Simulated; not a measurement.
# Run report: C4H9FOSi, molecular dynamics (part 1 of 3)

- system: C4H9FOSi, SMILES CC(C)(C)O[Si]F
- method: RKS r2SCAN-d4/6-31G*

The geometry comes from this level: PBE0-D4/def2-TZVP.

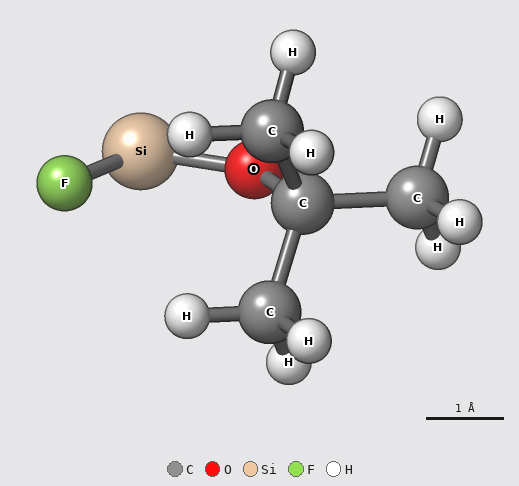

*The starting structure (ball-and-stick view, seen at a tilt).*

Bond lengths as drawn: C–C 1.52 Å, C–H 1.09 Å, C–O 1.44 Å, F–Si 1.63 Å and O–Si 1.62 Å.

### Input file
```yaml
crystal:
  periodic: [false, false, false]
  atoms:
    - {symbol: C, position_ang: [-0.585665, -1.200787, -1.063398]}
    - {symbol: C, position_ang: [-0.119482, -0.081206, -0.150381]}
    - {symbol: C, position_ang: [1.352651, 0.224158, -0.375928]}
    - {symbol: C, position_ang: [-0.392931, -0.420686, 1.306076]}
    - {symbol: O, position_ang: [-0.895884, 1.075242, -0.512788]}
    - {symbol: Si, position_ang: [-1.067219, 2.631659, -0.093721]}
    - {symbol: F, position_ang: [0.011511, 2.837649, 1.105150]}
    - {symbol: H, position_ang: [-0.419451, -0.933134, -2.108513]}
    - {symbol: H, position_ang: [-0.038973, -2.121635, -0.849077]}
    - {symbol: H, position_ang: [-1.651574, -1.388301, -0.921236]}
    - {symbol: H, position_ang: [1.957613, -0.659794, -0.162083]}
    - {symbol: H, position_ang: [1.685250, 1.034224, 0.274905]}
    - {symbol: H, position_ang: [1.524699, 0.512794, -1.415059]}
    - {symbol: H, position_ang: [-1.460584, -0.590006, 1.461499]}
    - {symbol: H, position_ang: [-0.064892, 0.387669, 1.961332]}
    - {symbol: H, position_ang: [0.141931, -1.330547, 1.587420]}
basis:
  gaussian: {orbitals: "6-31G*"}
hamiltonian: {xc: {name: r2SCAN}, dispersion: d4}
md: {timestep: 1 fs, n_steps: 30, ensemble: nve, temperature: 1000, initial_velocities: maxwell_boltzmann, seed: 562}
```

Launch command:
```bash
dft run in.yaml --threads 4 --pin off --events-out ev --progress --plain --max-ram 11315MiB
```

### What the program printed
```
Functional definition: r2SCAN
  name "r2SCAN"
  cite "Furness, Kaplan, Ning, Perdew & Sun, J. Phys. Chem. Lett. 11, 8208 (2020) doi:10.1021/acs.jpclett.0c02405"
  cite "Furness, Kaplan, Ning, Perdew & Sun, J. Phys. Chem. Lett. 11, 9248 (2020) doi:10.1021/acs.jpclett.0c03077"
  parent r2scan
  parameter k0 = 0.174
  parameter k1 = 0.065
  parameter a1 = 4.9479
  exchange = r2scan_x(k0 = k0, k1 = k1, a1 = a1)
  correlation = r2scan_c
1529 factors; their error is unknown
mean field evaluation 1: about -16920.5062 eV, gradient 7.6e1 eV
mean field evaluation 2: about -16884.9833 eV, gradient 1.4e2 eV
mean field evaluation 4: about -16932.3200 eV, gradient 7.6e0 eV
mean field evaluation 8: about -16932.4422 eV, gradient 3.1e-1 eV
mean field evaluation 16: about -16932.3239 eV, gradient 2.7e-3 eV
mean field -16932.32394267 eV, -622.2514277517 hartree, gradient 1.8e-5 eV, S^2 0.000000; 0 other end points of the search recorded, 0 dependent functions left out
the calculation of the forces begins
reference -16932.32395250 eV, -622.2514281131 hartree; 32, 32 occupied and 95, 95 virtual orbitals, 1529 factors
md step     0: t =     0.00 fs  T =  1000.0 K  F+E_penalty+E_count = -16932.43132972 eV  E_kin = 1.809640 eV  conserved = -16930.62168973 eV  (30 SCF iters)
these checks for a lower state are left out or cut short: starts, cluster_reference, orbital_swaps, neighbouring_geometries, increment
1529 factors; their error is unknown
mean field -16932.09818546 eV, -622.2431313274 hartree, gradient 1.9e-5 eV, S^2 0.000000; 0 other end points of the search recorded, 0 dependent functions left out
the calculation of the forces begins
reference -16932.09819536 eV, -622.2431316911 hartree; 32, 32 occupied and 95, 95 virtual orbitals, 1529 factors
md step     1: t =     1.00 fs  T =   887.4 K  F+E_penalty+E_count = -16932.20560502 eV  E_kin = 1.605842 eV  conserved = -16930.59976322 eV  (30 SCF iters, 3 dispersion substeps)
[... from here on the SCF iterations and repeated set-up lines of each step are left out, up to the last step ...]
md step     2: t =     2.00 fs  T =   640.7 K  F+E_penalty+E_count = -16931.73557359 eV  E_kin = 1.159470 eV  conserved = -16930.57610407 eV  (30 SCF iters, 3 dispersion substeps)
md step     3: t =     3.00 fs  T =   447.6 K  F+E_penalty+E_count = -16931.37600312 eV  E_kin = 0.809956 eV  conserved = -16930.56604700 eV  (30 SCF iters, 3 dispersion substeps)
md step     4: t =     4.00 fs  T =   398.2 K  F+E_penalty+E_count = -16931.29005706 eV  E_kin = 0.720668 eV  conserved = -16930.56938871 eV  (30 SCF iters, 3 dispersion substeps)
md step     5: t =     5.00 fs  T =   467.4 K  F+E_penalty+E_count = -16931.42825462 eV  E_kin = 0.845816 eV  conserved = -16930.58243898 eV  (31 SCF iters, 3 dispersion substeps)
md step     6: t =     6.00 fs  T =   544.4 K  F+E_penalty+E_count = -16931.58632760 eV  E_kin = 0.985172 eV  conserved = -16930.60115528 eV  (30 SCF iters, 3 dispersion substeps)
md step     7: t =     7.00 fs  T =   492.9 K  F+E_penalty+E_count = -16931.50054022 eV  E_kin = 0.891889 eV  conserved = -16930.60865099 eV  (30 SCF iters, 3 dispersion substeps)
md step     8: t =     8.00 fs  T =   312.1 K  F+E_penalty+E_count = -16931.13871792 eV  E_kin = 0.564818 eV  conserved = -16930.57389958 eV  (30 SCF iters, 3 dispersion substeps)
md step     9: t =     9.00 fs  T =   276.1 K  F+E_penalty+E_count = -16931.04670218 eV  E_kin = 0.499636 eV  conserved = -16930.54706652 eV  (30 SCF iters, 3 dispersion substeps)
md step    10: t =    10.00 fs  T =   523.9 K  F+E_penalty+E_count = -16931.54758184 eV  E_kin = 0.948053 eV  conserved = -16930.59952903 eV  (30 SCF iters, 3 dispersion substeps)
md step    11: t =    11.00 fs  T =   733.2 K  F+E_penalty+E_count = -16931.94877967 eV  E_kin = 1.326774 eV  conserved = -16930.62200578 eV  (31 SCF iters, 3 dispersion substeps)
md step    12: t =    12.00 fs  T =   689.9 K  F+E_penalty+E_count = -16931.84858914 eV  E_kin = 1.248454 eV  conserved = -16930.60013546 eV  (30 SCF iters, 3 dispersion substeps)
md step    13: t =    13.00 fs  T =   515.0 K  F+E_penalty+E_count = -16931.50823076 eV  E_kin = 0.931943 eV  conserved = -16930.57628809 eV  (30 SCF iters, 3 dispersion substeps)
md step    14: t =    14.00 fs  T =   394.7 K  F+E_penalty+E_count = -16931.28113771 eV  E_kin = 0.714221 eV  conserved = -16930.56691634 eV  (30 SCF iters, 3 dispersion substeps)
md step    15: t =    15.00 fs  T =   413.9 K  F+E_penalty+E_count = -16931.31963657 eV  E_kin = 0.749061 eV  conserved = -16930.57057540 eV  (30 SCF iters, 3 dispersion substeps)
md step    16: t =    16.00 fs  T =   543.9 K  F+E_penalty+E_count = -16931.56788226 eV  E_kin = 0.984211 eV  conserved = -16930.58367091 eV  (30 SCF iters, 3 dispersion substeps)
md step    17: t =    17.00 fs  T =   671.2 K  F+E_penalty+E_count = -16931.81815406 eV  E_kin = 1.214644 eV  conserved = -16930.60351053 eV  (31 SCF iters, 3 dispersion substeps)
md step    18: t =    18.00 fs  T =   646.5 K  F+E_penalty+E_count = -16931.78481528 eV  E_kin = 1.169939 eV  conserved = -16930.61487657 eV  (32 SCF iters, 3 dispersion substeps)
md step    19: t =    19.00 fs  T =   439.8 K  F+E_penalty+E_count = -16931.37815701 eV  E_kin = 0.795857 eV  conserved = -16930.58229981 eV  (32 SCF iters, 3 dispersion substeps)
md step    20: t =    20.00 fs  T =   323.8 K  F+E_penalty+E_count = -16931.13208476 eV  E_kin = 0.585952 eV  conserved = -16930.54613264 eV  (31 SCF iters, 3 dispersion substeps)
md step    21: t =    21.00 fs  T =   498.6 K  F+E_penalty+E_count = -16931.49813764 eV  E_kin = 0.902338 eV  conserved = -16930.59579975 eV  (32 SCF iters, 3 dispersion substeps)
md step    22: t =    22.00 fs  T =   669.8 K  F+E_penalty+E_count = -16931.83250343 eV  E_kin = 1.212019 eV  conserved = -16930.62048462 eV  (32 SCF iters, 3 dispersion substeps)
md step    23: t =    23.00 fs  T =   607.5 K  F+E_penalty+E_count = -16931.69750115 eV  E_kin = 1.099274 eV  conserved = -16930.59822688 eV  (32 SCF iters, 3 dispersion substeps)
md step    24: t =    24.00 fs  T =   425.8 K  F+E_penalty+E_count = -16931.34570317 eV  E_kin = 0.770602 eV  conserved = -16930.57510144 eV  (31 SCF iters, 3 dispersion substeps)
md step    25: t =    25.00 fs  T =   304.2 K  F+E_penalty+E_count = -16931.11708156 eV  E_kin = 0.550567 eV  conserved = -16930.56651441 eV  (32 SCF iters, 3 dispersion substeps)
md step    26: t =    26.00 fs  T =   322.1 K  F+E_penalty+E_count = -16931.15249607 eV  E_kin = 0.582912 eV  conserved = -16930.56958373 eV  (32 SCF iters, 3 dispersion substeps)
md step    27: t =    27.00 fs  T =   454.8 K  F+E_penalty+E_count = -16931.40459218 eV  E_kin = 0.823088 eV  conserved = -16930.58150465 eV  (33 SCF iters, 3 dispersion substeps)
md step    28: t =    28.00 fs  T =   599.0 K  F+E_penalty+E_count = -16931.68411220 eV  E_kin = 1.084026 eV  conserved = -16930.60008663 eV  (32 SCF iters, 3 dispersion substeps)
md step    29: t =    29.00 fs  T =   612.6 K  F+E_penalty+E_count = -16931.72084098 eV  E_kin = 1.108620 eV  conserved = -16930.61222136 eV  (31 SCF iters, 3 dispersion substeps)
these checks for a lower state are left out or cut short: starts, cluster_reference, orbital_swaps, neighbouring_geometries, increment
1529 factors; their error is unknown
mean field -16931.29114562 eV, -622.2134731602 hartree, gradient 1.5e-5 eV, S^2 0.000000; 0 other end points of the search recorded, 0 dependent functions left out
the calculation of the forces begins
reference -16931.29115559 eV, -622.2134735264 hartree; 32, 32 occupied and 95, 95 virtual orbitals, 1529 factors
1529 factors; their error is unknown
mean field evaluation 256: about -16931.2908 eV, gradient 4.2e-1 eV
mean field -16931.29114562 eV, -622.2134731602 hartree, gradient 1.3e-5 eV, S^2 0.000000; 1 other end points of the search recorded, 0 dependent functions left out
the calculation of the forces begins
reference -16931.29115559 eV, -622.2134735264 hartree; 32, 32 occupied and 95, 95 virtual orbitals, 1529 factors
md step    30: t =    30.00 fs  T =   447.0 K  F+E_penalty+E_count = -16931.39650323 eV  E_kin = 0.808904 eV  conserved = -16930.58759948 eV  (53 SCF iters, 3 dispersion substeps)
```

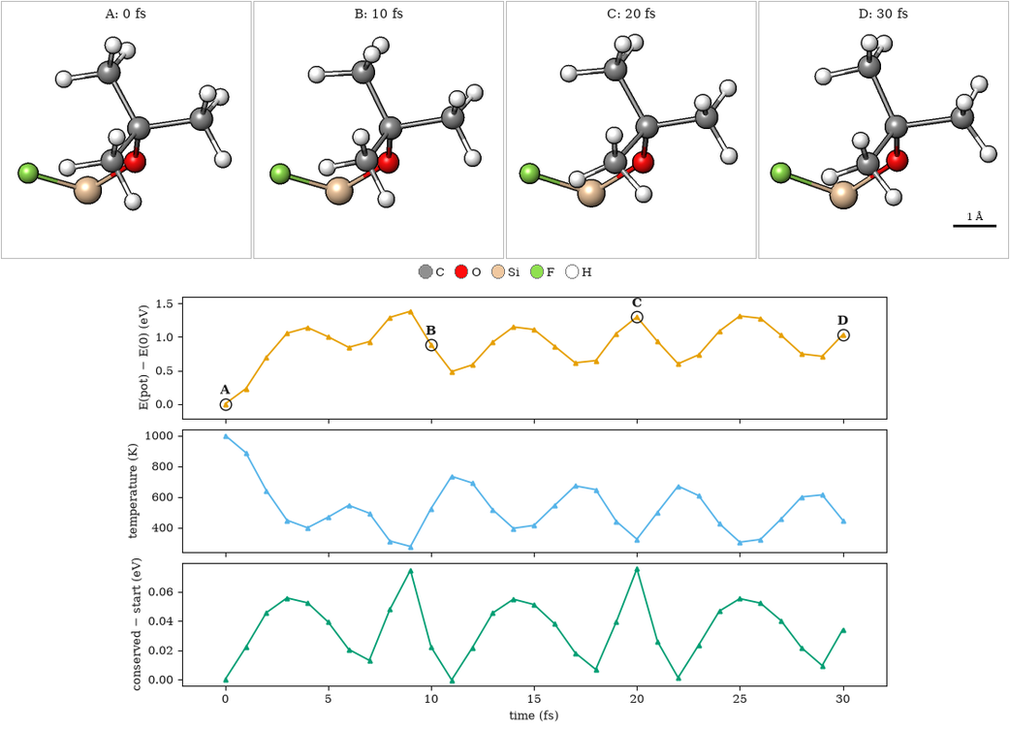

*Frames of the molecular dynamics (ball-and-stick, seen at a tilt) above the curves, on which the letters mark them.*

The trajectory kept here has 31 frames over 30 fs. The temperature starts at 1000 K, ranges from 276 to 1000 K and averages 499 K over the second half. The potential energy ends 1.035 eV above its first value. The conserved quantity stays within 0.076 eV. After an unweighted best fit of the last frame on the first, the root-mean-square displacement is 0.20 Å.

```
Total energy: -16931.39651320 eV, -622.2173453473 hartree
Atom 0 at    -0.575309    -1.350588    -1.061757 Å, force     0.130081     3.926180     0.341604 eV/Å
Atom 1 at    -0.086698    -0.063421    -0.191934 Å, force    -1.172883    -2.120734    -1.402306 eV/Å
Atom 2 at     1.452912     0.089968    -0.438100 Å, force    -0.893630     2.120943     1.988555 eV/Å
Atom 3 at    -0.446709    -0.294523     1.289528 Å, force     1.295990    -0.739354    -2.518344 eV/Å
Atom 4 at    -0.927880     1.091879    -0.673872 Å, force     1.263161     0.434453     1.147547 eV/Å
Atom 5 at    -1.141008     2.648666     0.002850 Å, force     1.150382    -0.788372     0.275111 eV/Å
Atom 6 at     0.075859     2.907508     1.173771 Å, force    -1.139871    -0.665304    -1.251548 eV/Å
Atom 7 at    -0.127762    -1.308099    -2.024731 Å, force     0.191689     0.331801    -1.267130 eV/Å
Atom 8 at    -0.199002    -2.193381    -0.647988 Å, force     1.452519    -2.928191     1.842798 eV/Å
Atom 9 at    -1.630121    -1.490336    -1.135722 Å, force    -1.060016     0.378475    -0.019512 eV/Å
Atom 10 at     2.035881    -0.785338    -0.067820 Å, force    -0.500014     0.390951    -0.598518 eV/Å
Atom 11 at     1.724701     0.969113     0.232541 Å, force     0.125662    -0.864284    -0.583987 eV/Å
Atom 12 at     1.684201     0.441672    -1.445049 Å, force     0.019550    -0.538261    -0.239959 eV/Å
Atom 13 at    -1.394886    -0.704054     1.399232 Å, force    -2.239074    -0.473223     0.055579 eV/Å
Atom 14 at    -0.340558     0.597100     1.778476 Å, force     0.192740     2.491127     1.677738 eV/Å
Atom 15 at     0.204591    -1.001302     1.726558 Å, force     1.183713    -0.956207     0.552373 eV/Å
Dipole moment:     0.135078    -0.411752     0.024500 e Å
```

### Trajectory as extended XYZ (Å, eV, eV/Å), 29 of the 31 frames kept, from step=0 to step=30
```
16
Properties=species:S:1:pos:R:3:forces:R:3 step=0 time_fs=0.0 energy=-16932.43133 temperature=1000.0
C    -0.5857   -1.2008   -1.0634   -0.0398  -0.0763  -0.0705
C    -0.1195   -0.0812   -0.1504    0.1512  -0.1611   0.0953
C     1.3527    0.2242   -0.3759    0.1035   0.0439  -0.0079
C    -0.3929   -0.4207    1.3061   -0.0198  -0.0018   0.1110
O    -0.8959    1.0752   -0.5128   -0.2127  -0.3333  -0.3487
Si   -1.0672    2.6317   -0.0937   -0.2814   0.6044  -0.0603
F     0.0115    2.8376    1.1052    0.2649  -0.0094   0.2713
H    -0.4195   -0.9331   -2.1085    0.0161   0.0405  -0.1459
H    -0.0390   -2.1216   -0.8491    0.0782  -0.1312   0.0308
H    -1.6516   -1.3883   -0.9212   -0.1501  -0.0209   0.0143
H     1.9576   -0.6598   -0.1621    0.0929  -0.1243   0.0279
H     1.6852    1.0342    0.2749    0.0166   0.1334   0.0907
H     1.5247    0.5128   -1.4151    0.0241   0.0463  -0.1488
H    -1.4606   -0.5900    1.4615   -0.1547  -0.0197   0.0234
H    -0.0649    0.3877    1.9613    0.0374   0.1411   0.0706
H     0.1419   -1.3305    1.5874    0.0734  -0.1315   0.0468
16
Properties=species:S:1:pos:R:3:forces:R:3 step=1 time_fs=1.0 energy=-16932.20560 temperature=887.4
C    -0.5817   -1.1995   -1.0572    0.3929  -1.6832  -0.3245
C    -0.1160   -0.0648   -0.1504   -0.1704  -1.0218  -0.3531
C     1.3488    0.2176   -0.3778   -0.1303   0.0236  -0.4482
C    -0.3949   -0.4224    1.2899   -0.1938   0.3999   1.6210
O    -0.8977    1.0774   -0.5136   -0.1933  -0.4171  -0.3756
Si   -1.0648    2.6277   -0.0873   -0.5512   0.8322  -0.2417
F     0.0083    2.8410    1.1029    0.4684  -0.0030   0.4630
H    -0.4004   -0.9455   -2.1258   -0.1409  -0.1446   0.5021
H    -0.0110   -2.2000   -0.8290   -0.9516   1.8008  -0.3230
H    -1.6692   -1.3874   -0.9107    0.5452   0.0839  -0.1242
H     1.9114   -0.6703   -0.1372    0.4366  -0.5038  -0.0309
H     1.6905    1.0014    0.2647    0.2581   0.7673   0.5671
H     1.5361    0.5124   -1.4160    0.0062  -0.0982  -0.0477
H    -1.4990   -0.6127    1.4708    1.1099   0.3337  -0.2112
H    -0.0403    0.4619    1.9143   -0.5605  -1.1248  -0.3471
H     0.1577   -1.3453    1.6162   -0.3253   0.7552  -0.3264
16
Properties=species:S:1:pos:R:3:forces:R:3 step=2 time_fs=2.0 energy=-16931.73557 temperature=640.7
C    -0.5774   -1.1996   -1.0513    0.4344  -2.3783  -0.6246
C    -0.1127   -0.0493   -0.1506   -0.4826  -1.7946  -0.7702
C     1.3449    0.2110   -0.3800   -0.1233   0.0200  -0.6791
C    -0.3969   -0.4238    1.2749   -0.2076   0.7508   2.6295
O    -0.8996    1.0793   -0.5147   -0.1782  -0.4820  -0.4067
Si   -1.0626    2.6240   -0.0809   -0.8178   1.0389  -0.4248
F     0.0054    2.8444    1.1009    0.6696   0.0111   0.6521
H    -0.3827   -0.9593   -2.1383   -0.2687  -0.2579   0.9535
H     0.0079   -2.2612   -0.8121   -1.3954   2.7612  -0.4679
H    -1.6816   -1.3856   -0.9013    1.0221   0.1452  -0.2275
H     1.8694   -0.6856   -0.1126    0.6293  -0.6674  -0.1248
H     1.6983    0.9760    0.2599    0.4209   1.1453   0.8530
H     1.5475    0.5110   -1.4174   -0.0147  -0.2354   0.0546
H    -1.5268   -0.6322    1.4782    1.8539   0.5933  -0.3997
H    -0.0210    0.5253    1.8639   -0.9626  -1.9780  -0.3794
H     0.1704   -1.3528    1.6418   -0.5792   1.3279  -0.6380
```

Time and hardware: a run of the calculation behind this (16 atoms in its input) took 1.7 min (wall time) on 4 threads of Arm Neoverse V2. The host was shared, and the program was a development build.
